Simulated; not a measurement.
## Zr2Ir (I4/mcm) as a reference phase

Wanted: Zr2Ir (I4/mcm) at rest, in the settings of the defect cells.

Main program and level: unnamed code; plane-wave PAW DFT, r2SCAN; relaxation of a reference phase for chemical potentials; PAW set soft_1.

## 1. Set-up

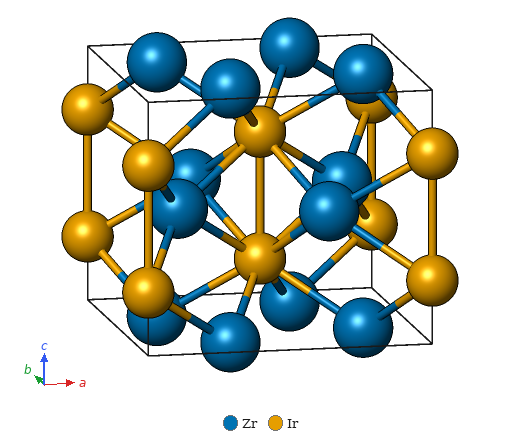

Start, viewed slightly off an axis; zirconium blue, iridium orange. This picture shows the conventional cell, with its axes. Some periodic images of atoms are drawn too.

## 2. Reference phase

Lattice and positions are set free, within the symmetry that the program keeps.

r2scan/input.yaml

```yaml
crystal:
  lattice:
    - [-3.2508876, 3.2508876, 2.8968375]
    - [3.2508876, -3.2508876, 2.8968375]
    - [3.2508876, 3.2508876, -2.8968375]
  atoms:
    - { symbol: Zr, position: [0.67397406, 0.17397406, 0.84794812] }
    - { symbol: Zr, position: [0.32602594, 0.82602594, 0.15205188] }
    - { symbol: Zr, position: [0.82602594, 0.67397406, 0.5] }
    - { symbol: Zr, position: [0.17397406, 0.32602594, 0.5] }
    - { symbol: Ir, position: [0.75, 0.75, 0.0] }
    - { symbol: Ir, position: [0.25, 0.25, 0.0] }
basis:
  ecutwfc: 500
  xc_grid: 2
hamiltonian:
  xc: r2scan
  pseudopotentials: { kind: paw, paw: { folder: soft_1 } }
kpoints:
  mp_grid: { grid: [9, 9, 9] }
scf:
  occupations: { method: fermi_dirac, width: 0.05 }
  max_iter: 150
output:
  forces: true
  stress: true
relax:
  f_tol: 0.01
  max_steps: 60
  cell: {}
checkpoint:
  write: "../r2scan.run"
  compress: false
  write_wavefunctions: false
  write_every: 100000
```

Launch:

```
$ dft run input.yaml --threads 4 --pin off --max-ram 6594MiB --backend cpu --events-out ev --progress --plain --runs-dir out
```

Numbers of over 12 decimals in the logs are rounded to 6 here.

Log:

```text
[... repeated set-up lines and file paths are left out, and long positions are rounded to six places ...]
Engine: dft, aarch64-unknown-linux-gnu
Pseudopotentials: kind: paw
Pseudopotential: Zr, paw, valence charge 12, recommended cutoff 500 eV (meta_gga), soft_1/Zr.paw
Pseudopotential: Ir, paw, valence charge 17, recommended cutoff 500 eV (meta_gga), soft_1/Ir.paw
Functional definition: r2SCAN
  parameter k0 = 0.174
  parameter k1 = 0.065
  parameter a1 = 4.9479
  exchange = r2scan_x(k0 = k0, k1 = k1, a1 = a1)
  correlation = r2scan_c
Crystal: 6 atoms, lattice volume = 122.458 Å³
Basis set: ecut = 500 eV, 3095 PW (Γ), exchange–correlation on 80×80×80 points (8 copies of the dense FFT grid, shifted against one another)
Bands: 50, of which v1, the nominal top of the filled ones, is band 41 counted from 1 (40 counted from 0)
Symmetry: 16 space group operations
Space group: I4/mcm (ITA 140), of the structure as read, at distance tolerance 5.0e-5 Å
k-points: 75 of 729
Non-local potential: Zr, projectors of the file, l = 0: 3, l = 1: 2, l = 2: 2, l = 3: 1
Non-local potential: Ir, projectors of the file, l = 0: 3, l = 1: 2, l = 2: 2, l = 3: 1
PAW form: soft (Blöchl's): semilocal exchange-correlation on the pseudo side does not see the compensation charge
PAW frozen core: Zr, regenerated for the run's functional (the file was generated under x = pbe(κ = 0.804, μ = 0.219515), c = pbe(β = 0.066725))
PAW frozen core: Ir, regenerated for the run's functional (the file was generated under x = pbe(κ = 0.804, μ = 0.219515), c = pbe(β = 0.066725))
PAW one-centre angular grid: Zr, 590 points (default); XC on 160 Gauss nodes
PAW one-centre angular grid: Ir, 590 points (default); XC on 160 Gauss nodes
Initial density: superposition of atomic densities (chi_scale 0.1, normalization cell, long waves kept (reshape's long-wave potential 0.00 eV rms))
Initial wavefunctions: pseudopotential atomic-orbital guess
Functional: x = r2scan, c = r2scan; τ floored in thin density (d = 2e-4 eV/Å³)
SCF iter   1: F=—  HF=-40688.088333 eV  |F-HF|=—  |Δ(HF+E_count)|=         —  Δρ=1.15e-1  dr2=3.26e1  dr2_τ=1.34e0  ethr=3.10e-3  ⟨swp⟩=5.1  Hψ=12271  notcnv=0  defer=7
preconditioner: auto → Kerker (q_TF=auto, 2.552 Å⁻¹)  [metal: Δε(μ)=0.005 eV  Ē_g=4.217 eV  σ=0.050 eV  W_gap=0.03  n_scr=34 (ndim 8)  ℏωp=19.6 eV  f_vac=0.000  D(μ)=7.54/eV (n_scr^D=70)]
SCF iter   2: F=—  HF=-40684.677232 eV  |F-HF|=—  |Δ(HF+E_count)|=    3.41e0  Δρ=3.24e-2  dr2=2.37e0  dr2_τ=2.04e0  ethr=3.10e-3  ⟨swp⟩=3.6  Hψ=8771  notcnv=0  defer=78
SCF iter   3: F=—  HF=-40684.709197 eV  |F-HF|=—  |Δ(HF+E_count)|=   3.20e-2  Δρ=1.49e-2  dr2=2.63e-1  dr2_τ=9.17e-3  ethr=2.89e-3  ⟨swp⟩=2.3  Hψ=4897  notcnv=0  defer=50
SCF iter   4: F=—  HF=-40684.777523 eV  |F-HF|=—  |Δ(HF+E_count)|=   6.83e-2  Δρ=7.76e-3  dr2=1.53e-1  dr2_τ=1.22e-2  ethr=3.20e-4  ⟨swp⟩=3.0  Hψ=6997  notcnv=0  defer=50
SCF iter   5: F=—  HF=-40684.761974 eV  |F-HF|=—  |Δ(HF+E_count)|=   1.55e-2  Δρ=1.69e-3  dr2=7.17e-3  dr2_τ=1.12e-4  ethr=1.86e-4  ⟨swp⟩=2.1  Hψ=4985  notcnv=0  defer=57
SCF iter   6: F=—  HF=-40684.761490 eV  |F-HF|=—  |Δ(HF+E_count)|=   4.84e-4  Δρ=3.11e-4  dr2=2.96e-4  dr2_τ=1.07e-5  ethr=8.74e-6  ⟨swp⟩=1.7  Hψ=4519  notcnv=0  defer=56
SCF iter   7: F=—  HF=-40684.761483 eV  |F-HF|=—  |Δ(HF+E_count)|=   7.29e-6  Δρ=7.06e-5  dr2=1.42e-5  dr2_τ=1.04e-6  ethr=3.61e-7  ⟨swp⟩=2.1  Hψ=6369  notcnv=0  defer=56
SCF iter   8: F=—  HF=-40684.761481 eV  |F-HF|=—  |Δ(HF+E_count)|=   1.43e-6  Δρ=2.80e-5  dr2=2.24e-6  dr2_τ=1.51e-7  ethr=1.73e-8  ⟨swp⟩=2.0  Hψ=5629  notcnv=0  defer=56
SCF iter   9: F=-40684.761481 eV  HF=-40684.761481 eV  |F-HF|=5.44e-8  |Δ(HF+E_count)|=   2.28e-7  Δρ=5.30e-6  dr2=6.98e-8  dr2_τ=3.19e-9  ethr=1.22e-10  ⟨swp⟩=3.6  Hψ=14787  notcnv=0
SCF 1 converged in 9 iterations: F = -40684.761481 eV  dr2 = 6.98e-8
  greatest PAW one-centre occupation: 1.005 electrons in one spin orbital (limit 2), on the Zr atom at site 1 (counted from 0), in its partial waves of l = 0
relax step   1: F+E_penalty+E_count = -40684.76148080 eV  Δ(F+E_penalty+E_count) = +0.000e0 eV  max|allowed force component| = 5.161e-3 eV/Å  Δτ_max = 0.0000 Å  P = -0.231 GPa  Ω = 122.458 Å³  (9 SCF iters, dr2 threshold 1.00e-7 eV, accepted)
[... the SCF cycles and remarks between the steps are left out from here to the last step ...]
relax step   2: F+E_penalty+E_count = -40684.76068832 eV  Δ(F+E_penalty+E_count) = +7.925e-4 eV  max|allowed force component| = 1.009e-3 eV/Å  Δτ_max = 0.0096 Å  P = +0.633 GPa  Ω = 121.572 Å³  energy of the carried Pulay correction = +4.464e-4 eV  (6 SCF iters, dr2 threshold 6.00e-7 eV, rejected (line search))
relax step   3: F+E_penalty+E_count = -40684.76224765 eV  Δ(F+E_penalty+E_count) = -7.669e-4 eV  max|allowed force component| = 1.476e-4 eV/Å  Δτ_max = 0.0040 Å  P = +0.006 GPa  Ω = 122.181 Å³  energy of the carried Pulay correction = +1.381e-4 eV  (8 SCF iters, accepted)
Initial wavefunctions: pseudopotential atomic-orbital guess (no wavefunctions were taken with the density)
iter 1 solved again at ethr=2.33e-7 eV; its pass at ethr=3.10e-3 eV (dr2=1.91e-4 eV) is discarded
SCF iter   1: F=—  HF=-40684.762123 eV  |F-HF|=—  |Δ(HF+E_count)|=         —  Δρ=8.04e-6  dr2=8.57e-9  dr2_τ=9.71e-8  ethr=2.33e-7  ⟨swp⟩=3.0  Hψ=22983  notcnv=0
eigensolver tolerance schedule: the retry pair's looser diagonalisation over-reported the residual by 22328.66 of it (diagonalisation noise at an unbounded share of the residual, at the tolerance the schedule requests for it); [...]
SCF iter   2: F=—  HF=-40684.762121 eV  |F-HF|=—  |Δ(HF+E_count)|=   1.78e-6  Δρ=5.12e-6  dr2=3.71e-9  dr2_τ=4.12e-9  ethr=1.05e-11  ⟨swp⟩=3.2  Hψ=9577  notcnv=0
SCF iter   3: F=—  HF=-40684.762121 eV  |F-HF|=—  |Δ(HF+E_count)|=   6.12e-9  Δρ=9.90e-7  dr2=2.19e-10  dr2_τ=4.50e-10  ethr=4.52e-12  ⟨swp⟩=2.1  Hψ=6590  notcnv=0
SCF iter   4: F=—  HF=-40684.762121 eV  |F-HF|=—  |Δ(HF+E_count)|=  3.27e-10  Δρ=2.91e-7  dr2=6.48e-11  dr2_τ=2.20e-11  ethr=1.00e-12  ⟨swp⟩=4.0  Hψ=13226  notcnv=0
SCF iter   5: F=-40684.762121 eV  HF=-40684.762121 eV  |F-HF|=7.28e-12  |Δ(HF+E_count)|=  2.91e-11  Δρ=1.64e-7  dr2=1.03e-11  dr2_τ=2.77e-12  ethr=1.00e-12  ⟨swp⟩=4.0  Hψ=12782  notcnv=0
SCF 4 converged in 5 iterations: F = -40684.762121 eV  dr2 = 1.03e-11
relax step   4: F+E_penalty+E_count = -40684.76212147 eV  Δ(F+E_penalty+E_count) = +1.262e-4 eV  max|allowed force component| = 1.434e-4 eV/Å  Δτ_max = 0.0000 Å  P = +0.006 GPa  Ω = 122.181 Å³  stress off target by 7.81e-3 GPa  SCF on the basis re-selected at this cell (its energy is not comparable with the rows above)  (5 SCF iters)
basis re-selected at this cell: Δ(F+E_penalty+E_count) = +1.262e-4 eV, ΔP = -0.000 GPa vs the last step (what re-selecting the basis moved, of the pressure what is left beyond the Pulay correction that the steps carried, after the strain that the cell walked [...]
SCF converged after 5 iterations
Free energy (F): -40684.762121 eV
Harris-Foulkes:  -40684.762121 eV  (|F-HF|=7.28e-12)
Internal energy: -40684.714515 eV  (E = F + TS)
E sigma→0 (E₀):  -40684.738318 eV
Entropy (-TS):   -0.047606 eV (-7.934 meV/atom)
Fermi energy:    16.416394 eV
--- Per-component energies (eV) ---
  E_band       = -811.189302
  E_kinetic    = 2340.820017
  E_local      = -6017.977588  (includes V_loc(G=0)·N_el)
  E_nonlocal   = 680.574516
  E_hartree    = 2222.610460
  E_xc         = -1028.690674
  E_vxc        = -1371.615776  (∫ρ·V_xc dr)
  E_paw        = -30509.274248  (= ΣΔE_a)
  E_vpaw       = -971.852893  (= ΣTr[D̂ρ^β])
  E_aug_tail   = 0.000465  (compensation charges beyond the density's cutoff)
  E_vtau       = 83.640915  (kinetic-family band-sum trace: ∫τ·v_τ [+ j·A + Jᵃ·Aᵃ] dr)
  E_ewald      = -8371.484415
  E_core_change = -1.293049  (= ΣΔE_core)
  E_smearing   = -0.047606  (= −TS)
  E_closure    = 0.000000  (closes the sum)
  Σ components = -40684.762121   (vs F -40684.762121, Δ=0.00e0)
--- Forces (eV/Å), atoms counted from 1 ---
  atom   1  Zr    -0.00014339    -0.00014339     0.00000000
  atom   2  Zr     0.00014339     0.00014339    -0.00000000
  atom   3  Zr    -0.00014339     0.00014339     0.00000000
  atom   4  Zr     0.00014339    -0.00014339     0.00000000
  atom   5  Ir     0.00000000     0.00000000     0.00000000
  atom   6  Ir    -0.00000000     0.00000000     0.00000000
  max |Σ_I F_I| component: 3.47e-18 eV/Å
--- Stress (GPa, compression-positive) ---
        0.004406       0.000000      -0.000000
        0.000000       0.004406       0.000000
       -0.000000       0.000000       0.007807
  P = ⅓ Tr σ = 0.0055 GPa (0.055 kbar)
--- Relaxed structure (3 steps of the walk, 2 accepted, 1 SCFs on fresh bases) ---
  F+E_penalty+E_count = -40684.76212147 eV   max|allowed force component| = 1.434e-4 eV/Å   (the final SCF, on the basis selected at the relaxed cell)
  cell:  # Å, volume = 122.1809 Å³
    - [-3.252085, 3.252085, 2.888148]
    - [3.252085, -3.252085, 2.888148]
    - [3.252085, 3.252085, -2.888148]
  atoms:
    - { symbol: Zr, position: [0.673544, 0.173544, 0.847088] }
    - { symbol: Zr, position: [0.326456, 0.826456, 0.152912] }
    - { symbol: Zr, position: [0.826456, 0.673544, 0.5] }
    - { symbol: Zr, position: [0.173544, 0.326456, 0.5] }
    - { symbol: Ir, position: [0.750000, 0.750000, 0] }
    - { symbol: Ir, position: [0.25, 0.25, 0] }
```

Run time: 39 s. Hardware: 4 threads of Arm Neoverse V2, shared host; peak memory 0.81 GiB.

Step by step:

```csv
step,energy less that of the first step (eV),largest force component (eV/Å),pressure (GPa),volume (Å³)
1,0.0000,0.0052,-0.23,122.46
2,0.0008,0.0010,0.63,121.57
3,-0.0008,0.0001,0.01,122.18
4*,-0.0006,0.0001,0.01,122.18
```

Relaxation steps marked * repeat the geometry before them on a plane-wave basis chosen anew for their cell, so energy and pressure can jump there. Relaxation step 2 was tried and not accepted.

The run keeps the 16 symmetry operations that it works with, so distortions that break them were not tested.

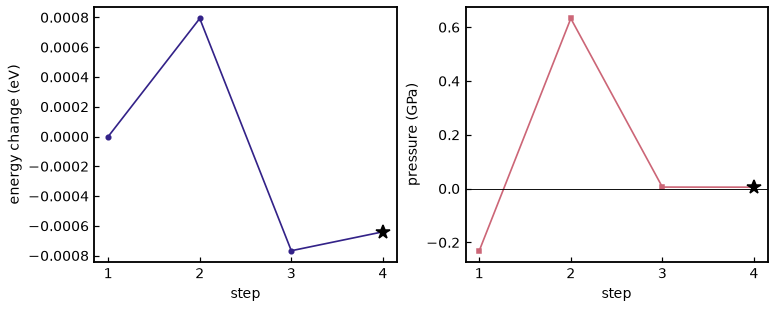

Energy and pressure along the relaxation. Stars mark steps on a basis chosen anew.

```csv
"conventional cell, symmetrised",before,after,change
a (Å),6.502,6.504,+0.0 %
b (Å),6.502,6.504,+0.0 %
c (Å),5.794,5.776,-0.3 %
volume (Å³/atom),20.41,20.36,-0.2 %
```

The relaxed structure:

```xyz
6
Lattice="-3.2521 3.2521 2.8881 3.2521 -3.2521 2.8881 3.2521 3.2521 -2.8881" Properties=species:S:1:pos:R:3 pbc="T T T"
Zr    1.1288    4.3808    0.0000
Zr    2.1233   -1.1288    2.8881
Zr    1.1288    2.1233    2.8881
Zr    2.1233    1.1288    0.0000
Ir    0.0000    0.0000    4.3322
Ir    0.0000    0.0000    1.4441
```

This step gave:

```
energy per atom on the program's zero : -6780.7897 eV
```

The cell shrank by 0.2 % in volume.

## 3. Summary of results

| Item | Value |
| --- | --- |
| formation energy from Zr (hcp) and Ir (fcc) | -0.741 eV/atom |
| volume per atom, start and end | 20.41 and 20.36 Å³ |
| cell vectors at the end, lengths | 5.431, 5.431, 5.431 Å |

What this shows: The cell shrank by 0.2 % in volume. The energy per atom is on the program's own zero and has a meaning only in differences between runs alike.

[Logs are printed without paths, hosts, clocks, repeated set-up lines and the standing remarks that a program may print on its own settings, such as how far it seeks lower states.]

[Elemental Th, Pa, Ac and Ra were run at their measured lattice, without relaxation.]

[Hosts, paths, dates, database ids (printed as entryN), source tags and the programs' standing remarks are cut or masked in the printed files.]
